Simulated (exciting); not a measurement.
# The F K edge of YSF, electron and core hole interacting

YSF (space group P4/nmm, No. 129), a = 3.773 Å and c = 6.827 Å. The absorbing F atom has four Y at 2.44 Å, four F at 2.67 Å and four S at 3.07 Å as nearest neighbours. The all-electron program exciting solved the Bethe–Salpeter equation for the F K edge on LDA bands, with 44 empty bands on 4 × 4 × 2 k-points and a Lorentzian half width of 0.45 eV. The legend names which part of the interaction between the excited electron and the core hole is kept.

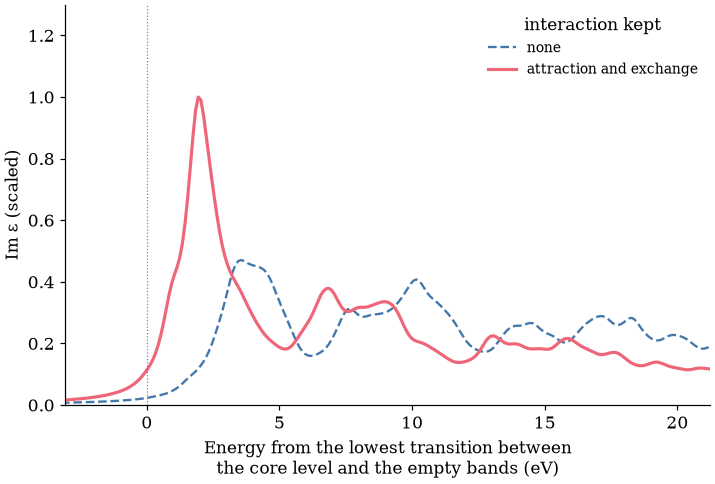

In the range drawn the curve without any interaction is highest at 3.6 eV, the one with the full interaction at 2.0 eV. Of the absorption drawn, the part below 3 eV rises from 7 to 31 %: the attraction between the electron and the hole moves weight down. The first bright line lies 0.8 eV above the plot's zero. On 32 k-points such energies aren't converged. Small wiggles at higher energy come partly from the coarse mesh. Whether YSF takes this structure at room conditions isn't tested here.

Values given without a source come from calculations.

Measured cost of this study's runs, whether or not they are used above (exciting, LDA, LAPW, YSF, 6 atoms), on shared hosts:

| run | k-mesh | empty bands | hardware | runs | wall time |
| --- | --- | --- | --- | --- | --- |
| SCF | 5×5×2 | – | 2 MPI ranks of Intel Xeon at 2.50GHz (Skylake/Cascade Lake) | 2 | 1.7 to 1.9 min each |
| core-level BSE | 4×4×2 | 44 | 2 MPI ranks of Intel Xeon at 2.50GHz (Skylake/Cascade Lake) | 1 | 75 min |
| independent-particle core spectrum, from stored matrix elements | 4×4×2 | 44 | 2 threads of Intel Xeon at 2.50GHz (Skylake/Cascade Lake) | 1 | 3 s |

Each time is that of one step. Some steps read the files of earlier runs, which need not all be listed here.
